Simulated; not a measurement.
# V_Bi (site 1) in SiBi2O5 (Cmc2_1), charge −1, part 2 of 2

Aim: the structure, spin and electronic states of V_Bi (site 1) in SiBi2O5 (Cmc2_1) with charge −1. The model is a cell of 64 host atoms with 1 Bi taken out.

Plane-wave PAW DFT, PBEsol; relaxation and single points of a defect supercell at fixed charge in a uniform background.

So far: Starting point; Relaxing the atoms, PBEsol.

## 2. Relaxing the atoms, PBEsol (continued)

Level of this step: plane-wave PAW DFT, PBEsol; relaxation of all atoms of a defect supercell at fixed charge in a uniform background.

Step by step:

| step | energy less that of the first step (eV) | largest force component (eV/Å) |
| --- | --- | --- |
| 1 | 0.0000 | 1.7532 |
| 2 | -1.1349 | 1.2022 |
| 3 | -1.3403 | 0.7850 |
| 4 | -1.2972 | 1.1626 |
| 5 | -1.5278 | 0.2331 |
| 6 | -1.5534 | 0.1180 |
| 7 | -1.5369 | 0.2827 |
| 8 | -1.5694 | 0.0654 |
| 9 | -1.5794 | 0.0648 |
| 10 | -1.5630 | 0.1547 |
| 11 | -1.5874 | 0.0403 |
| 12 | -1.5875 | 0.0546 |
| 13 | -1.5885 | 0.0275 |
| 14 | -1.5885 | 0.0276 |

Relaxation steps 4, 7, 10 were tried and not accepted.

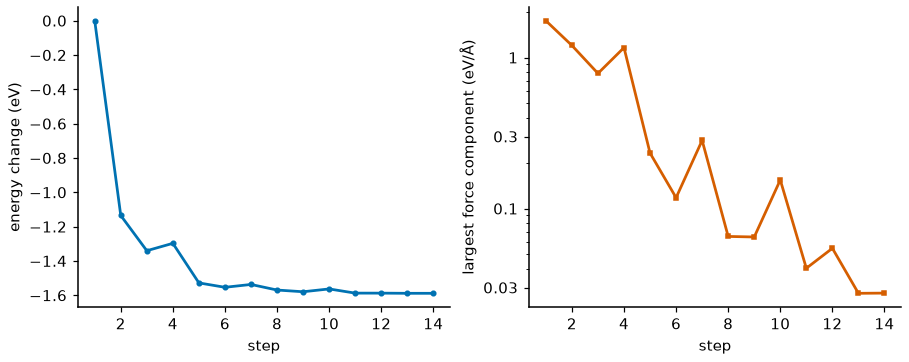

Energy and largest force along the relaxation.

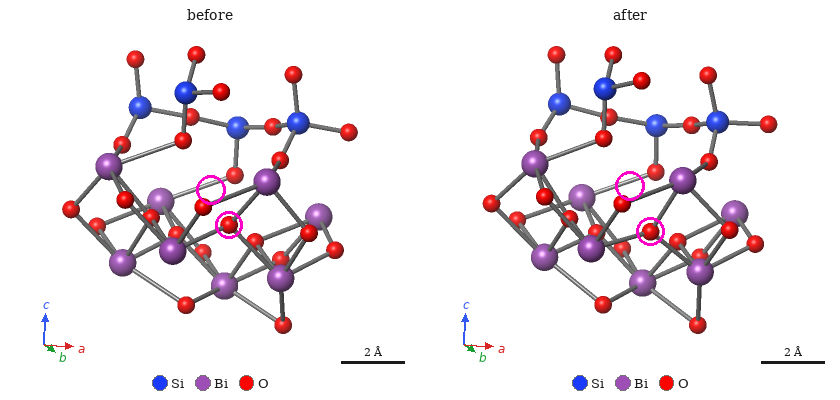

Before and after: the atoms that start within 5 Å of the centre. O10, which moves most, is ringed if it is among them. A ring with no atom in it marks the empty centre.

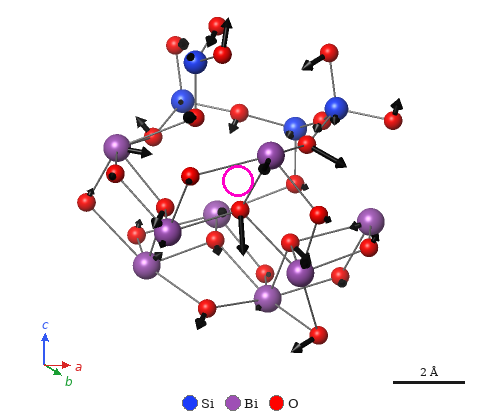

Displacements in the relaxation from the typed sites near the centre, exaggerated, the mean shift taken out; the longest in the cell stands for 0.37 Å. A ring marks the centre wherever it is empty.

The atoms that moved most (Å, from the sites as typed, ahead of the random displacement, the mean shift of all atoms taken out):

| atom | dx | dy | dz | length |
| --- | --- | --- | --- | --- |
| O10 | -0.342 | -0.018 | -0.132 | 0.367 |
| O58 | -0.126 | 0.073 | -0.325 | 0.356 |
| O16 | -0.099 | -0.290 | -0.144 | 0.338 |
| Bi36 | -0.054 | 0.187 | 0.167 | 0.256 |
| O13 | 0.240 | -0.049 | -0.010 | 0.245 |
| O62 | -0.172 | -0.141 | 0.081 | 0.237 |
| O8 | -0.181 | -0.105 | -0.024 | 0.210 |
| O46 | -0.092 | -0.176 | -0.053 | 0.206 |

The largest force component ends at 0.0276 eV/Å, within the tolerance of 0.03 eV/Å. The energy fell by 1.59 eV, counted from the randomly displaced start.

Neighbours of the ideal centre at the end:

| atom | distance (Å) |
| --- | --- |
| O8 | 2.404 |
| O10 | 2.477 |
| O22 | 2.493 |
| O24 | 2.571 |
| O16 | 2.673 |
| O58 | 2.753 |
| O29 | 3.146 |
| O28 | 3.153 |

## 3. Single point

This run also reports how far each state near the gap is spread, and the spin density at the nuclei.

File qm1_M2.point/input.yaml:

```yaml
crystal:
  checkpoint: "../qm1_M2.relax.run"
  host: checkpoint
total_charge: -1
basis:
  ecutwfc: 420
  xc_grid: 2
hamiltonian:
  xc: pbesol
kpoints:
  mp_grid: { grid: [1, 1, 1], shift: [0.25, 0.25, 0.25] }
magnetization:
  spin_polarized: true
  initial_magnetization: 2
  spin_locking: { lock_magnetization: hard }
scf:
  occupations: { method: fermi_dirac, width: 0.01 }
  max_iter: 80
output:
  forces: true
  eigenvalues: true
  charged_corrections:
    epsilon: [4.57, 5.22, 5.26]
    static_epsilon: [17.71, 36.94, 38.67]
    defect_position: [0.377758, 0.52739, 0.669469]
  eigenstates: { localisation: true }
  populations: true
  efg: {}
  band_densities: [{ bands: [v1, v1] }, { bands: [c1, c1] }]
  write_density: true
  write_potential: true
  volumetric_format: npy
checkpoint:
  read: "../qm1_M2.relax.run"
  write: "../qm1_M2.point.run"
  compress: false
  write_wavefunctions: false
  write_every: 100000
```

Launch:

```bash
dft run input.yaml --threads 4 --pin off --max-ram 6594MiB --backend cpu --events-out ev --progress --plain --runs-dir out
```

Numbers of over 12 decimals in the logs are rounded to 6 here.

What it wrote:

```text
[...]
crystal.checkpoint: the structure is that of <dir>, a `relax` run, at its step 14: its result, under pbesol at a charge of -1 e; 63 atoms read, 0 with a starting moment; crystal.structure_sha256 for this input is
Bi: output.efg is read without spin–orbit coupling, which moves field gradients at and beside such atoms by some per cent and up to a factor of two; PAW files take it under magnetization.noncollinear and magnetization.spin_orbit
[...]
Crystal: 63 atoms, lattice volume = 885.907 Å³
Basis set: ecut = 420 eV, 17341 PW (Γ), exchange–correlation on 144×150×108 points (8 copies of the dense FFT grid, shifted against one another)
Bands: 313, of which v1, the nominal top of the filled ones, is band 249 counted from 1 (248 counted from 0)
Symmetry: 1 space group operations
[...]
k-points: 1
[...]
Starting moments: Σ|m| = 2 μB on 63 of 63 sites; this step starts from the density that it was given
[...]
SCF iter   9: F=-211039.824393 eV  HF=-211039.824393 eV  |F-HF|=7.28e-10  |Δ(HF+E_count)|=   1.22e-9  Δρ=2.76e-7 (↑1.87e-7 ↓2.76e-7)  dr2=1.72e-9  dr2_m=1.15e-10  M=2.000 μB ∫|m|=2.165 μB  ethr=1.00e-12  ⟨swp⟩=7.0  Hψ=2960  notcnv=0
SCF 1 converged in 9 iterations: F = -211039.824393 eV  dr2 = 1.72e-9
[...]
SCF converged after 9 iterations
Stability checked in part: among states of this total moment the steps that led to this state did not find it unstable. No probe was made; neither looks for a lower state of another moment (fixed_total_moment; see scf.lower_state_search)
Magnetization: 2.0000 μB (250.0000 up, 248.0000 down)
Absolute magnetization: 2.1546 μB (∫|ρ↑−ρ↓|, with the PAW one-centre terms)
[...]
Per-site moments (μB) at R_I (Å): [(-1.6226344332800522e-6, 0.665159), (-0.000163603, 0.663152), (0.012403, 0.897732), [... 60 left out ...]
Free energy (F): -211039.824393 eV
[...]
Internal energy: -211039.822717 eV  (E = F + TS)
E sigma→0 (E₀):  -211039.823555 eV
Entropy (-TS):   -0.001676 eV (-0.027 meV/atom)
Fermi energy:    7.796375 (↑ 9.480306, ↓ 7.760487) eV
[...]
--- Forces (eV/Å), atoms counted from 1 ---
  atom   1  Si    -0.02063341     0.01315281    -0.00555370
  atom   2  Si    -0.03156834     0.02217214     0.00062430
  [... 2 atoms left out ...]
  atom   5  Bi     0.00364715    -0.00835162     0.00093109
  [... 2 atoms left out ...]
  atom   8  O      0.00172118     0.00992343     0.00484232
  [... 1 atom left out ...]
  atom  10  O     -0.00021792    -0.00318032     0.00214556
  [... 5 atoms left out ...]
  atom  16  O      0.00690844    -0.00844735     0.00169458
  [... 5 atoms left out ...]
  atom  22  O     -0.00371199    -0.00204061     0.00160324
  [... 1 atom left out ...]
  atom  24  O     -0.00657429    -0.00049070     0.00096137
  [... 3 atoms left out ...]
  atom  28  O     -0.00431120     0.00845636    -0.00250116
  atom  29  O     -0.00023860     0.00994541     0.00444449
  [... 6 atoms left out ...]
  atom  36  Bi     0.00344781    -0.00260173     0.00032593
  [... 21 atoms left out ...]
  atom  58  O      0.00303317     0.00045599     0.00186734
  [... 5 atoms left out ...]
  max |Σ_I F_I| component: 1.42e-6 eV/Å
--- PAW observables at the nuclei: V_zz in 10²¹ V/m², potentials from the cell's mean, atoms counted from 1 ---
  [... 8 lines on atoms farther from the defect left out ...]
  atom   5  Bi V_zz =   -50.786405   η = 0.4358   by run symmetry: allowed
            electrostatic potential = -17828.981738 V   contact ρ = 17884239.082449 e/Å³   contact ρ_s (e/Å³): all electrons +12.099600, valence +12.069915
  [... 4 lines on atoms farther from the defect left out ...]
  atom   8  O  V_zz =    -8.141038   η = 0.4343   by run symmetry: allowed
[...]
atom  10  O  V_zz =    -9.807749   η = 0.4333   by run symmetry: allowed
[...]
atom  16  O  V_zz =    -4.267424   η = 0.7530   by run symmetry: allowed
[...]
atom  22  O  V_zz =    -9.230990   η = 0.3019   by run symmetry: allowed
[...]
atom  24  O  V_zz =    -7.821785   η = 0.3530   by run symmetry: allowed
[...]
atom  28  O  V_zz =    +9.545176   η = 0.1369   by run symmetry: allowed
[...]
atom  29  O  V_zz =    +9.457755   η = 0.1519   by run symmetry: allowed
[...]
atom  36  Bi V_zz =   -36.308194   η = 0.1928   by run symmetry: allowed
[...]
atom  58  O  V_zz =    +5.875586   η = 0.6872   by run symmetry: allowed
[...]
F Makov-Payne    = n/a  (the rows are of the electrons' constant alone; dft place-levels tells what screens the charge)
[...]
--- Band table (eV) ---
[...]
--- Löwdin populations: 63 sites ---
  site symbol       q [e]    m [muB]
     0     Si      2.4165    -0.0008
     1     Si      2.4202    -0.0029
  [... 2 atoms left out ...]
     4     Bi     13.5594     0.0121
  [... 2 atoms left out ...]
     7      O      6.7479     0.0749
  [... 1 atom left out ...]
     9      O      6.7082     0.2591
  [... 5 atoms left out ...]
    15      O      6.8136     0.0512
  [... 5 atoms left out ...]
    21      O      6.7282     0.1374
  [... 1 atom left out ...]
    23      O      6.7510     0.0203
  [... 3 atoms left out ...]
    27      O      6.7889     0.0200
    28      O      6.7917     0.0080
  [... 6 atoms left out ...]
    35     Bi     13.5322     0.0372
  [... 21 atoms left out ...]
    57      O      6.8224     0.0431
  [... 5 atoms left out ...]
  spilling = 0.007251 (of n_electrons = 498.000000)
--- Band densities, each state counted as filled ---
  window                                       electrons  max residual (eV)  cut levels
  bands: [v1, v1]                    1.000000 + 1.000000             1.6e-7           0
  bands: [c1, c1]                    1.000000 + 1.000000             1.5e-4           0
```

It took 23 s on 4 threads of AMD EPYC 9R45, shared host; peak memory 3 GiB; 87 s of CPU time.

In the SCF lines HF is the Harris–Foulkes energy and dr2 the Hartree energy of the density residual, in eV; the loop may stop once dr2 is under the threshold and the program's other checks hold. Hψ counts applications of the Hamiltonian.

States next to the filling edge at the first k-point, on the run's own zero (eigenstates.tsv). The participation number counts the atoms that a state is spread over, of 63; bands count from 0.

| spin | band | energy (eV) | occupation | participation | largest share on | share |
| --- | --- | --- | --- | --- | --- | --- |
| down | 242 | 7.541 | 1.00 | 29.4 | O27 | 0.08 |
| down | 243 | 7.575 | 1.00 | 31.6 | O24 | 0.07 |
| down | 244 | 7.613 | 1.00 | 34.8 | O63 | 0.06 |
| down | 245 | 7.650 | 1.00 | 26.1 | O10 | 0.12 |
| down | 246 | 7.686 | 1.00 | 33.5 | O57 | 0.06 |
| down | 247 | 7.719 | 0.98 | 21.2 | O8 | 0.13 |
| down | 248 | 7.802 | 0.02 | 31.8 | O7 | 0.07 |
| down | 249 | 8.036 | 0.00 | 12.3 | O10 | 0.17 |
| down | 250 | 11.197 | 0.00 | 47.8 | Bi4 | 0.04 |
| down | 251 | 11.950 | 0.00 | 34.3 | Bi20 | 0.07 |
| down | 252 | 11.996 | 0.00 | 38.2 | Bi34 | 0.07 |
| up | 244 | 7.536 | 1.00 | 29.8 | O10 | 0.08 |
| up | 245 | 7.563 | 1.00 | 35.7 | O63 | 0.06 |
| up | 246 | 7.623 | 1.00 | 28.5 | O8 | 0.09 |
| up | 247 | 7.641 | 1.00 | 33.7 | O57 | 0.06 |
| up | 248 | 7.682 | 1.00 | 35.7 | O7 | 0.06 |
| up | 249 | 7.791 | 1.00 | 27.2 | Bi35 | 0.08 |
| up | 250 | 11.169 | 0.00 | 47.7 | Bi4 | 0.04 |
| up | 251 | 11.929 | 0.00 | 34.6 | Bi20 | 0.07 |
| up | 252 | 11.967 | 0.00 | 37.9 | Bi34 | 0.06 |
| up | 253 | 12.092 | 0.00 | 41.7 | Bi5 | 0.05 |
| up | 254 | 12.143 | 0.00 | 43.4 | Bi19 | 0.06 |

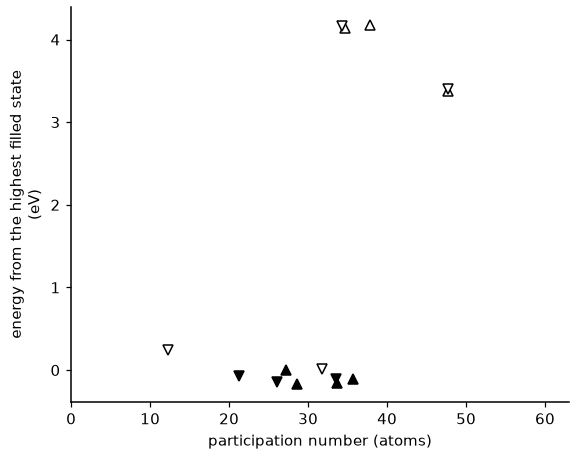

States next to the filling edge at the first k-point: energy against spread. Filled marks are occupied, open marks empty; triangles up and down are the spins.

Under PBEsol at one point at (¼, ¼, ¼), the highest filled state is spin up, spread over 27 of 63 atoms, and the lowest empty one, 0.01 eV above it, is spin down, spread over 32 of 63 atoms.

Valence electrons by atom (Löwdin), nearest atoms first, with the excess over far atoms of the same element, which can also hold differences between inequivalent host sites (the log counts sites from 0):

| atom | distance from the centre (Å) | electrons | excess |
| --- | --- | --- | --- |
| O8 | 2.40 | 6.748 | -0.063 |
| O10 | 2.48 | 6.708 | -0.102 |
| O22 | 2.49 | 6.728 | -0.082 |
| O24 | 2.57 | 6.751 | -0.060 |
| O16 | 2.67 | 6.814 | 0.003 |
| O58 | 2.75 | 6.822 | 0.012 |
| O29 | 3.15 | 6.792 | -0.019 |
| O28 | 3.15 | 6.789 | -0.022 |

The largest moments in the atoms' spheres: O10 0.23, O22 0.13, O7 0.08, O43 0.08, O62 0.07, O8 0.07 μB.

Isotropic hyperfine couplings from the contact spin densities (Fermi contact term with core polarisation, no dipolar part), the largest:

| atom | isotope | distance from the centre (Å) | contact spin density (e/Å³) | A (MHz) |
| --- | --- | --- | --- | --- |
| Bi35 | 209Bi | 3.64 | 96.3 | 5216.1 |
| Bi51 | 209Bi | 6.31 | 28.4 | 1539.8 |
| Bi36 | 209Bi | 3.35 | 27.3 | 1476.9 |
| Bi3 | 209Bi | 5.41 | 18.8 | 1016.2 |
| Bi52 | 209Bi | 3.98 | 18.1 | 981.8 |
| Bi6 | 209Bi | 3.77 | 17.1 | 924.6 |
| Bi5 | 209Bi | 3.41 | 12.1 | 655.3 |
| Bi4 | 209Bi | 3.62 | 7.54 | 408.4 |
| Bi50 | 209Bi | 5.30 | 4.80 | 260.0 |
| Bi21 | 209Bi | 3.78 | 4.57 | 247.4 |

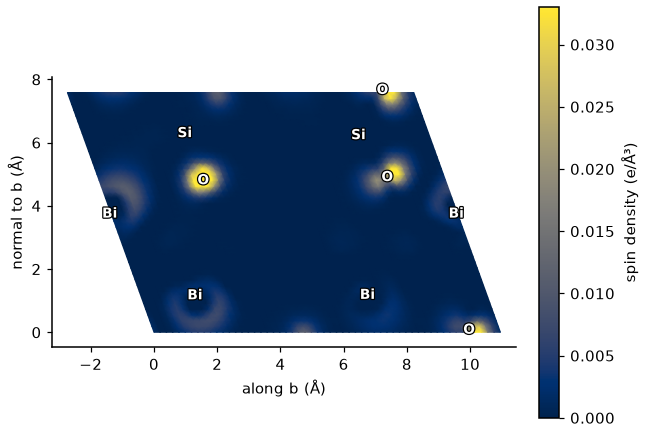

Spin density in the bc plane at fractional x = 0.378, through the centre, with atoms of Si and Bi and O within 0.45 Å of it.

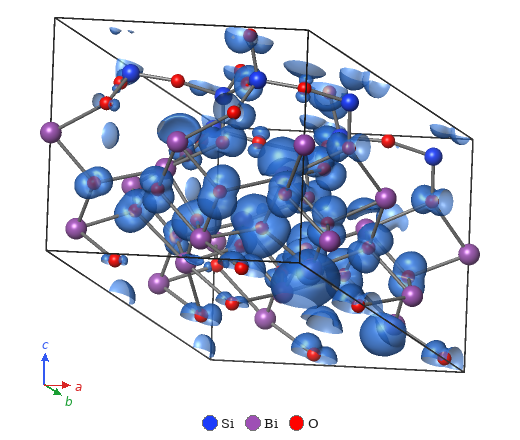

Surface of spin density = 0.0083 e/Å³, which holds about 70 % of the integral of its size.

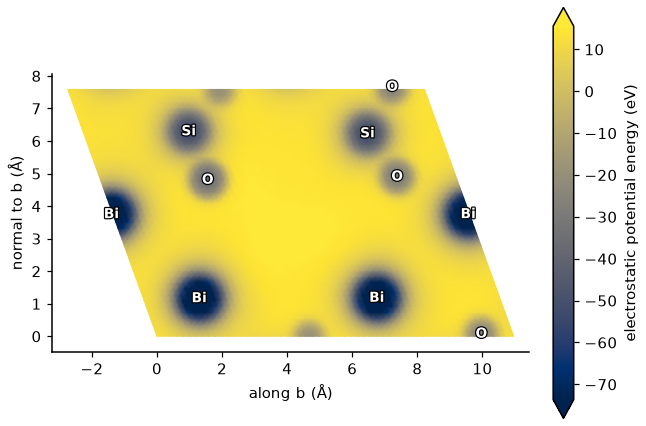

Electrostatic potential energy in the bc plane at fractional x = 0.378, through the centre, with atoms of Si and Bi and O within 0.45 Å of it. With pseudopotentials it is smooth inside the atoms' cores, unlike the true potential.

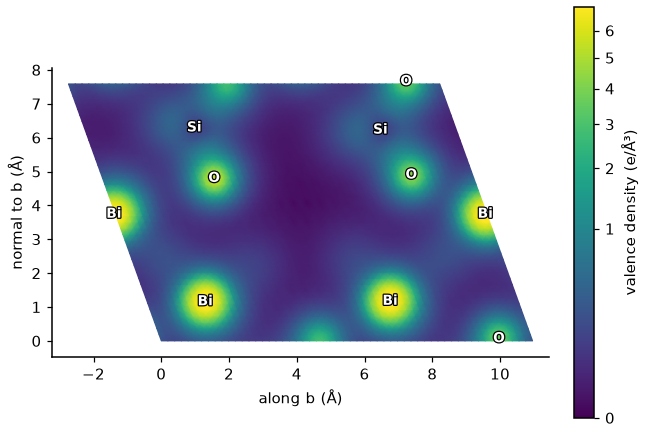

Valence density in the bc plane at fractional x = 0.378, through the centre, with atoms of Si and Bi and O within 0.45 Å of it. It is the smooth field of the valence electrons, not physical close to the nuclei. The colour scale is stretched toward low values.

## 4. What came out

```yaml
charge: −1
total_moment: 2.00 μB, locked in the input
energy_over_the_lowest_state_of_this_charge_uncorrected: 0.25 eV
energy_gained_in_the_first_finished_relaxation_of_this_state_as_set_up: 1.59 eV, from the randomly displaced start
largest_displacement_from_the_ideal_sites: 0.37 Å
atoms_nearest_to_the_centre: O 2.40, O 2.48, O 2.49, O 2.57, O 2.67, O 2.75 Å
highest_filled_state_at_the_first_k_point: spin up, spread over 27 of 63 atoms
lowest_empty_state_at_the_first_k_point: 0.01 eV above it, spin down, spread over 32 of 63 atoms
largest_moment_in_an_atom_s_sphere: 0.23 μB on O10
```

**Reading.** At charge −1 the cell relaxes by 1.59 eV from its start (a figure that depends in part on that start) in its first finished relaxation; after the last one (PBEsol) atoms stand up to 0.37 Å from the ideal sites; at the first k-point the highest filled state is spread over 27 of 63 atoms and the lowest empty one lies 0.01 eV above it. Another run of this charge, with another spin or start, lies 0.25 eV lower under PBEsol at one point at (¼, ¼, ¼), so this is not the ground state. The energy fell by 1.588 eV from the randomly displaced start; against the sites as typed, O10 ends farthest off, by 0.37 Å, once the mean shift is taken out. Under PBEsol the spin or a carrier reads as spread out; as far as it is, those hyperfine couplings shrink as the cell grows and aren't those of a centre alone. What this leaves open: one k-point off the zone centre stands for the whole zone; the images are only 8.1 Å apart; PBEsol makes the gap too small and tends to spread out bound carriers; spin–orbit coupling, which can matter with heavy atoms, is left out.

[Logs are printed without paths, hosts, clocks, repeated set-up lines and the standing remarks that a program may print on its own settings, such as how far it seeks lower states.]

[Hosts, paths, dates, database ids (printed as entryN), source tags and the programs' standing remarks are cut or masked in the printed files.]

[A defect's name tells the site on which it was built; relaxed atoms can leave that site.]

[For some hosts the program warned that the k-mesh of the response run may be too coarse for force constants and the static dielectric constant; such warnings are not shown here.]
